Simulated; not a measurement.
AgSi: geometry relaxation (part 1 of 3)

The run: geometry relaxation of AgSi (interface cell, 12 atoms in the cell). Method and program: DFT PBE, scalar-relativistic, plane waves, PAW, no spin polarisation.

The structure derives from a Materials Project entry. It belongs to a series of runs on one base structure; here: film shifted by (0.5, 0.5) in the plane. Figures and captions count atoms from 1; the log counts them from 0 in places.

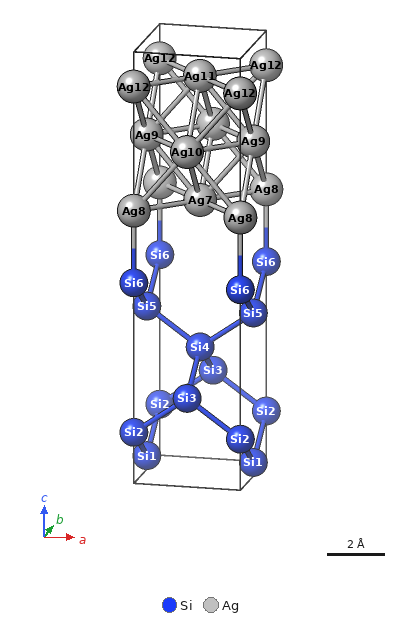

The starting structure (ball-and-stick view of the cell of the calculation, seen slightly off an axis; atoms are numbered from 1 in the order of the input).

Input
```yaml
crystal:
  lattice:
    - [3.8679403874, 0.0, 0.0]
    - [0.0, 3.8679403874, 0.0]
    - [0.0, 0.0, 15.7884980078]
  atoms:
    - { symbol: Si, position: [0.0, 0.5, 0.0316686236] }
    - { symbol: Si, position: [0.0, 0.0, 0.1182837935] }
    - { symbol: Si, position: [-0.5, 0.0, 0.2048989635] }
    - { symbol: Si, position: [-0.5, -0.5, 0.2915141335] }
    - { symbol: Si, position: [-1.0, -0.5, 0.3781293035] }
    - { symbol: Si, position: [-1.0, -1.0, 0.4647444734] }
    - { symbol: Ag, position: [-0.5, -0.5, 0.6319548058] }
    - { symbol: Ag, position: [0.0, 0.0, 0.6319548058] }
    - { symbol: Ag, position: [-1.0011868442, -0.5, 0.775758251] }
    - { symbol: Ag, position: [-0.5011868442, 0.0, 0.775758251] }
    - { symbol: Ag, position: [-1.5023736885, -0.5, 0.9195616962] }
    - { symbol: Ag, position: [-1.0023736884, 0.0, 0.9195616962] }
basis:
  ecutwfc: 420
kpoints:
  mp_grid: { grid: [9, 9, 2] }
hamiltonian:
  xc: pbe
scf:
  occupations: { method: gaussian, width: 0.1 }
output:
  forces: true
  stress: true
  eigenvalues: true
  populations: true
  write_density: true
  write_potential: true
  elf: true
  volumetric_format: npy
relax:
  adjacent_minimum: "off"
  f_tol: 0.02
  max_steps: 70
  cell: { fix: [a, b, gamma, alpha, beta], stress_tol: 0.15 }
```

Machine: 4 threads of Intel Xeon @ 2.50GHz (Skylake/Cascade Lake), 32 GiB of memory available, shared host.

Launched with:
```bash
dft run input.yaml --threads 4 --pin off --max-ram 8192MiB --backend cpu --events-out ev --progress --plain --runs-dir out
```

What the program printed
```
Engine: dft, x86_64-unknown-linux-gnu
Pseudopotentials: kind: paw
Pseudopotential: Si, paw, valence charge 4, recommended cutoff 420 eV (normal), Si.paw
Pseudopotential: Ag, paw, valence charge 19, recommended cutoff 420 eV (normal), Ag.paw
Functional definition: PBE
  parameter kappa = 0.804
  parameter beta = 0.06672455060314922
  exchange = pbe_x(kappa = kappa, mu = beta*pi^2/3)
  correlation = pbe_c(beta = beta)
Crystal: 12 atoms, lattice volume = 236.211 Å³
Basis set: ecut = 420 eV, 4653 PW (Γ), exchange–correlation on 54×54×216 points (8 copies of the dense FFT grid, shifted against one another)
Bands: 83, of which v1, the nominal top of the filled ones, is band 69 counted from 1 (68 counted from 0)
Symmetry: 2 space group operations
Space group: Pm (ITA 6), of the structure as read, at distance tolerance 6.2e-5 Å
k-points: 50 of 162 (time reversal used)
Non-local potential: Si, projectors of the file, l = 0: 2, l = 1: 2, l = 2: 2
Non-local potential: Ag, projectors of the file, l = 0: 3, l = 1: 2, l = 2: 2, l = 3: 1
PAW form: soft (Blöchl's): semilocal exchange-correlation on the pseudo side does not see the compensation charge
PAW one-centre angular grid: Si, 110 points (default); XC on 64 Gauss nodes
PAW one-centre angular grid: Ag, 590 points (default); XC on 64 Gauss nodes
Initial density: superposition of atomic densities (neutral atoms: chi_scale 0, normalization atom), corrected by the library's trained network
Initial wavefunctions: pseudopotential atomic-orbital guess
Functional: x = pbe(κ = 0.804, μ = 0.2195149727645171), c = pbe(β = 0.06672455060314922)
SCF iter   1: F=—  HF=-49355.559002 eV  |F-HF|=—  |Δ(HF+E_count)|=         —  Δρ=2.48e-3  dr2=1.51e-1  ethr=1.77e-3  ⟨swp⟩=6.2  Hψ=16342  notcnv=0  defer=60
preconditioner: auto → LDOS  [metal: Δε(μ)=0.017 eV  Ē_g=7.761 eV  σ=0.100 eV  W_gap=0.10  n_scr=68 (ndim 8)  ℏωp=22.9 eV  f_vac=0.013  D(μ)=3.70/eV (n_scr^D=20)  β→1.0]
SCF iter   2: F=—  HF=-49355.553340 eV  |F-HF|=—  |Δ(HF+E_count)|=   5.66e-3  Δρ=1.29e-3  dr2=8.96e-3  ethr=1.09e-4  ⟨swp⟩=1.0  Hψ=4800  notcnv=0  defer=68
SCF iter   3: F=—  HF=-49355.552160 eV  |F-HF|=—  |Δ(HF+E_count)|=   1.18e-3  Δρ=8.10e-4  dr2=2.99e-3  ethr=6.49e-6  ⟨swp⟩=2.0  Hψ=6303  notcnv=0  defer=68
SCF iter   4: F=—  HF=-49355.551681 eV  |F-HF|=—  |Δ(HF+E_count)|=   4.79e-4  Δρ=1.30e-4  dr2=2.85e-4  ethr=2.17e-6  ⟨swp⟩=2.1  Hψ=5582  notcnv=0  defer=68
SCF iter   5: F=—  HF=-49355.551664 eV  |F-HF|=—  |Δ(HF+E_count)|=   1.75e-5  Δρ=5.76e-5  dr2=1.06e-5  ethr=2.06e-7  ⟨swp⟩=2.1  Hψ=4408  notcnv=0  defer=68
SCF iter   6: F=—  HF=-49355.551408 eV  |F-HF|=—  |Δ(HF+E_count)|=   2.56e-4  Δρ=1.27e-5  dr2=4.54e-7  ethr=7.71e-9  ⟨swp⟩=2.0  Hψ=6253  notcnv=0  defer=68
SCF iter   7: F=-49355.551408 eV  HF=-49355.551408 eV  |F-HF|=3.52e-8  |Δ(HF+E_count)|=   1.35e-7  Δρ=5.05e-6  dr2=7.94e-8  ethr=7.25e-11  ⟨swp⟩=14.3  Hψ=30215  notcnv=0
SCF 1 converged in 7 iterations: F = -49355.551408 eV  dr2 = 7.94e-8
  greatest PAW one-centre occupation: 1.000 electrons in one spin orbital (limit 2), on the Ag atom at site 10 (counted from 0), in its partial waves of l = 0
relax step   1: F+E_penalty+E_count = -49355.55140775 eV  Δ(F+E_penalty+E_count) = +0.000e0 eV  max|allowed force component| = 6.971e-1 eV/Å  Δτ_max = 0.0000 Å  P = +1.687 GPa  Ω = 236.211 Å³  fix = [a, b, alpha, beta, gamma]  reactions: a +2.613, b +3.699 GPa; beta +0.007 GPa/rad  (7 SCF iters, dr2 threshold 1.00e-7 eV, accepted)
Crystal: 12 atoms, lattice volume = 232.747 Å³
Basis set: ecut = 420 eV, 4587 PW (Γ), exchange–correlation on 54×54×216 points (8 copies of the dense FFT grid, shifted against one another)
Initial density: handed on by an earlier stage of this run
Initial wavefunctions: those handed on with the density
iter 1 solved again at ethr=1.35e-4 eV; its pass at ethr=3.10e-3 eV (dr2=1.86e-1 eV) is discarded
SCF iter   1: F=—  HF=-49355.777411 eV  |F-HF|=—  |Δ(HF+E_count)|=         —  Δρ=9.24e-3  dr2=1.87e-1  ethr=1.35e-4  ⟨swp⟩=2.0  Hψ=20096  notcnv=0
preconditioner: auto → Kerker (q_TF=auto, 2.501 Å⁻¹)  [metal: Δε(μ)=0.020 eV  Ē_g=7.784 eV  σ=0.100 eV  W_gap=0.11  n_scr=68 (ndim 8)  ℏωp=23.1 eV  f_vac=0.009  D(μ)=3.49/eV (n_scr^D=12)]
SCF iter   2: F=—  HF=-49355.748540 eV  |F-HF|=—  |Δ(HF+E_count)|=   2.89e-2  Δρ=5.24e-3  dr2=5.55e-2  ethr=1.35e-4  ⟨swp⟩=1.0  Hψ=4151  notcnv=0
SCF iter   3: F=—  HF=-49355.739928 eV  |F-HF|=—  |Δ(HF+E_count)|=   8.61e-3  Δρ=1.63e-3  dr2=6.07e-3  ethr=4.02e-5  ⟨swp⟩=2.1  Hψ=5875  notcnv=0
SCF iter   4: F=—  HF=-49355.739117 eV  |F-HF|=—  |Δ(HF+E_count)|=   8.11e-4  Δρ=4.35e-4  dr2=8.16e-4  ethr=4.40e-6  ⟨swp⟩=2.0  Hψ=7140  notcnv=0
SCF iter   5: F=—  HF=-49355.738860 eV  |F-HF|=—  |Δ(HF+E_count)|=   2.57e-4  Δρ=1.51e-4  dr2=1.57e-4  ethr=5.91e-7  ⟨swp⟩=2.5  Hψ=6335  notcnv=0
SCF iter   6: F=—  HF=-49355.738866 eV  |F-HF|=—  |Δ(HF+E_count)|=   6.14e-6  Δρ=1.05e-4  dr2=5.31e-5  ethr=1.14e-7  ⟨swp⟩=2.0  Hψ=5851  notcnv=0
SCF iter   7: F=—  HF=-49355.738863 eV  |F-HF|=—  |Δ(HF+E_count)|=   3.18e-6  Δρ=3.34e-5  dr2=1.28e-5  ethr=3.85e-8  ⟨swp⟩=2.0  Hψ=6487  notcnv=0
SCF iter   8: F=—  HF=-49355.738863 eV  |F-HF|=—  |Δ(HF+E_count)|=   6.53e-8  Δρ=1.30e-5  dr2=2.93e-6  ethr=9.24e-9  ⟨swp⟩=1.4  Hψ=4191  notcnv=0
SCF iter   9: F=-49355.738863 eV  HF=-49355.738863 eV  |F-HF|=2.48e-7  |Δ(HF+E_count)|=   7.18e-8  Δρ=7.82e-6  dr2=3.42e-7  ethr=8.70e-10  ⟨swp⟩=10.4  Hψ=27372  notcnv=0
SCF 2 converged in 9 iterations: F = -49355.738863 eV  dr2 = 3.42e-7
  greatest PAW one-centre occupation: 1.000 electrons in one spin orbital (limit 2), on the Ag atom at site 7 (counted from 0), in its partial waves of l = 0
relax step   2: F+E_penalty+E_count = -49355.73886280 eV  Δ(F+E_penalty+E_count) = -1.875e-1 eV  max|allowed force component| = 3.859e-1 eV/Å  Δτ_max = 0.1953 Å  P = +2.090 GPa  Ω = 232.747 Å³  energy of the carried Pulay correction = +9.214e-4 eV  fix = [a, b, alpha, beta, gamma]  reactions: a +2.754, b +3.292 GPa; beta +0.009 GPa/rad  (9 SCF iters, dr2 threshold 1.20e-6 eV, accepted)
Crystal: 12 atoms, lattice volume = 231.819 Å³
Basis set: ecut = 420 eV, 4563 PW (Γ), exchange–correlation on 54×54×216 points (8 copies of the dense FFT grid, shifted against one another)
iter 1 solved again at ethr=4.32e-5 eV; its pass at ethr=3.10e-3 eV (dr2=5.96e-2 eV) is discarded
SCF iter   1: F=—  HF=-49355.838233 eV  |F-HF|=—  |Δ(HF+E_count)|=         —  Δρ=5.10e-3  dr2=5.64e-2  ethr=4.32e-5  ⟨swp⟩=1.9  Hψ=16734  notcnv=0
preconditioner: auto → Kerker (q_TF=auto, 2.502 Å⁻¹)  [metal: Δε(μ)=0.018 eV  Ē_g=7.807 eV  σ=0.100 eV  W_gap=0.10  n_scr=68 (ndim 8)  ℏωp=23.1 eV  f_vac=0.007  D(μ)=3.59/eV (n_scr^D=20)]
SCF iter   2: F=—  HF=-49355.826846 eV  |F-HF|=—  |Δ(HF+E_count)|=   1.14e-2  Δρ=2.85e-3  dr2=1.71e-2  ethr=4.09e-5  ⟨swp⟩=2.1  Hψ=6779  notcnv=0
SCF iter   3: F=—  HF=-49355.823251 eV  |F-HF|=—  |Δ(HF+E_count)|=   3.59e-3  Δρ=8.11e-4  dr2=1.86e-3  ethr=1.24e-5  ⟨swp⟩=2.1  Hψ=6138  notcnv=0
SCF iter   4: F=—  HF=-49355.823055 eV  |F-HF|=—  |Δ(HF+E_count)|=   1.96e-4  Δρ=2.70e-4  dr2=3.50e-4  ethr=1.35e-6  ⟨swp⟩=2.0  Hψ=7043  notcnv=0
SCF iter   5: F=—  HF=-49355.822814 eV  |F-HF|=—  |Δ(HF+E_count)|=   2.40e-4  Δρ=6.81e-5  dr2=7.14e-5  ethr=2.54e-7  ⟨swp⟩=2.3  Hψ=6582  notcnv=0
SCF iter   6: F=—  HF=-49355.822811 eV  |F-HF|=—  |Δ(HF+E_count)|=   3.49e-6  Δρ=4.77e-5  dr2=1.36e-5  ethr=5.17e-8  ⟨swp⟩=2.5  Hψ=6858  notcnv=0
SCF iter   7: F=—  HF=-49355.822810 eV  |F-HF|=—  |Δ(HF+E_count)|=   1.26e-6  Δρ=1.88e-5  dr2=3.79e-6  ethr=9.86e-9  ⟨swp⟩=2.0  Hψ=6606  notcnv=0
SCF iter   8: F=-49355.822809 eV  HF=-49355.822810 eV  |F-HF|=4.36e-7  |Δ(HF+E_count)|=   9.91e-8  Δρ=6.59e-6  dr2=5.87e-7  ethr=8.70e-10  ⟨swp⟩=10.5  Hψ=28363  notcnv=0
SCF 3 converged in 8 iterations: F = -49355.822809 eV  dr2 = 5.87e-7
  greatest PAW one-centre occupation: 1.001 electrons in one spin orbital (limit 2), on the Ag atom at site 10 (counted from 0), in its partial waves of l = 0
relax step   3: F+E_penalty+E_count = -49355.82280914 eV  Δ(F+E_penalty+E_count) = -8.395e-2 eV  max|allowed force component| = 1.811e-1 eV/Å  Δτ_max = 0.2000 Å  P = +1.932 GPa  Ω = 231.819 Å³  energy of the carried Pulay correction = +1.171e-3 eV  fix = [a, b, alpha, beta, gamma]  reactions: a +2.703, b +2.664 GPa; beta +0.008 GPa/rad  (8 SCF iters, dr2 threshold 1.20e-6 eV, accepted)
Crystal: 12 atoms, lattice volume = 232.442 Å³
iter 1 solved again at ethr=2.01e-5 eV; its pass at ethr=3.10e-3 eV (dr2=2.78e-2 eV) is discarded
SCF iter   1: F=—  HF=-49355.866640 eV  |F-HF|=—  |Δ(HF+E_count)|=         —  Δρ=3.54e-3  dr2=3.07e-2  ethr=2.01e-5  ⟨swp⟩=2.1  Hψ=18089  notcnv=0
preconditioner: auto → Kerker (q_TF=auto, 2.501 Å⁻¹)  [metal: Δε(μ)=0.017 eV  Ē_g=7.785 eV  σ=0.100 eV  W_gap=0.10  n_scr=68 (ndim 8)  ℏωp=23.1 eV  f_vac=0.008  D(μ)=3.91/eV (n_scr^D=20)]
SCF iter   2: F=—  HF=-49355.861185 eV  |F-HF|=—  |Δ(HF+E_count)|=   5.46e-3  Δρ=1.99e-3  dr2=8.93e-3  ethr=2.01e-5  ⟨swp⟩=2.2  Hψ=5291  notcnv=0
SCF iter   3: F=—  HF=-49355.859590 eV  |F-HF|=—  |Δ(HF+E_count)|=   1.59e-3  Δρ=5.48e-4  dr2=7.18e-4  ethr=6.47e-6  ⟨swp⟩=2.0  Hψ=6425  notcnv=0
SCF iter   4: F=—  HF=-49355.859345 eV  |F-HF|=—  |Δ(HF+E_count)|=   2.44e-4  Δρ=2.04e-4  dr2=1.33e-4  ethr=5.20e-7  ⟨swp⟩=2.0  Hψ=7133  notcnv=0
SCF iter   5: F=—  HF=-49355.859337 eV  |F-HF|=—  |Δ(HF+E_count)|=   8.74e-6  Δρ=5.76e-5  dr2=2.16e-5  ethr=9.67e-8  ⟨swp⟩=2.0  Hψ=6912  notcnv=0
SCF iter   6: F=—  HF=-49355.859336 eV  |F-HF|=—  |Δ(HF+E_count)|=   1.62e-7  Δρ=4.13e-5  dr2=4.34e-6  ethr=1.57e-8  ⟨swp⟩=2.0  Hψ=6097  notcnv=0
SCF iter   7: F=-49355.859335 eV  HF=-49355.859336 eV  |F-HF|=1.98e-7  |Δ(HF+E_count)|=   7.96e-7  Δρ=1.03e-5  dr2=5.79e-7  ethr=8.70e-10  ⟨swp⟩=11.0  Hψ=29785  notcnv=0
SCF 4 converged in 7 iterations: F = -49355.859335 eV  dr2 = 5.79e-7
relax step   4: F+E_penalty+E_count = -49355.85933544 eV  Δ(F+E_penalty+E_count) = -3.653e-2 eV  max|allowed force component| = 1.413e-1 eV/Å  Δτ_max = 0.1955 Å  P = +1.336 GPa  Ω = 232.442 Å³  energy of the carried Pulay correction = +1.003e-3 eV  fix = [a, b, alpha, beta, gamma]  reactions: a +2.157, b +1.707 GPa; beta +0.004 GPa/rad  (7 SCF iters, dr2 threshold 1.20e-6 eV, accepted)
Crystal: 12 atoms, lattice volume = 232.091 Å³
iter 1 solved again at ethr=1.78e-5 eV; its pass at ethr=3.10e-3 eV (dr2=2.46e-2 eV) is discarded
SCF iter   1: F=—  HF=-49355.890532 eV  |F-HF|=—  |Δ(HF+E_count)|=         —  Δρ=3.21e-3  dr2=2.59e-2  ethr=1.78e-5  ⟨swp⟩=2.1  Hψ=17816  notcnv=0
preconditioner: auto → Kerker (q_TF=auto, 2.502 Å⁻¹)  [metal: Δε(μ)=0.005 eV  Ē_g=7.781 eV  σ=0.100 eV  W_gap=0.03  n_scr=68 (ndim 8)  ℏωp=23.1 eV  f_vac=0.008  D(μ)=3.46/eV (n_scr^D=12)]
SCF iter   2: F=—  HF=-49355.886485 eV  |F-HF|=—  |Δ(HF+E_count)|=   4.05e-3  Δρ=1.83e-3  dr2=8.66e-3  ethr=1.78e-5  ⟨swp⟩=1.8  Hψ=4312  notcnv=0
SCF iter   3: F=—  HF=-49355.885174 eV  |F-HF|=—  |Δ(HF+E_count)|=   1.31e-3  Δρ=4.55e-4  dr2=7.27e-4  ethr=6.28e-6  ⟨swp⟩=2.0  Hψ=6389  notcnv=0
SCF iter   4: F=—  HF=-49355.884915 eV  |F-HF|=—  |Δ(HF+E_count)|=   2.59e-4  Δρ=1.88e-4  dr2=2.25e-4  ethr=5.27e-7  ⟨swp⟩=2.0  Hψ=6899  notcnv=0
SCF iter   5: F=—  HF=-49355.884898 eV  |F-HF|=—  |Δ(HF+E_count)|=   1.66e-5  Δρ=5.41e-5  dr2=4.72e-5  ethr=1.63e-7  ⟨swp⟩=2.6  Hψ=6645  notcnv=0
SCF iter   6: F=—  HF=-49355.884896 eV  |F-HF|=—  |Δ(HF+E_count)|=   1.78e-6  Δρ=2.70e-5  dr2=5.21e-6  ethr=3.42e-8  ⟨swp⟩=1.1  Hψ=4199  notcnv=0
SCF iter   7: F=—  HF=-49355.884896 eV  |F-HF|=—  |Δ(HF+E_count)|=   2.50e-7  Δρ=1.38e-5  dr2=1.59e-6  ethr=8.70e-10  ⟨swp⟩=11.1  Hψ=29584  notcnv=0
SCF iter   8: F=-49355.884896 eV  HF=-49355.884896 eV  |F-HF|=2.09e-7  |Δ(HF+E_count)|=   4.97e-8  Δρ=4.79e-6  dr2=2.71e-7  ethr=8.70e-10  ⟨swp⟩=8.1  Hψ=25299  notcnv=0
SCF 5 converged in 8 iterations: F = -49355.884896 eV  dr2 = 2.71e-7
relax step   5: F+E_penalty+E_count = -49355.88489585 eV  Δ(F+E_penalty+E_count) = -2.556e-2 eV  max|allowed force component| = 1.156e-1 eV/Å  Δτ_max = 0.1951 Å  P = +1.166 GPa  Ω = 232.091 Å³  energy of the carried Pulay correction = +1.097e-3 eV  fix = [a, b, alpha, beta, gamma]  reactions: a +1.916, b +1.096 GPa; beta +0.003 GPa/rad  (8 SCF iters, dr2 threshold 1.20e-6 eV, accepted)
Crystal: 12 atoms, lattice volume = 232.889 Å³
Basis set: ecut = 420 eV, 4589 PW (Γ), exchange–correlation on 54×54×216 points (8 copies of the dense FFT grid, shifted against one another)
iter 1 solved again at ethr=1.78e-5 eV; its pass at ethr=3.10e-3 eV (dr2=2.46e-2 eV) is discarded
```

Cost: the PBE cell relaxation behind this (12 atoms in its input) took 3.6 min on 4 threads of Intel Xeon Platinum 8175M (Skylake/Cascade Lake). The machine was shared, and the program was a development build.
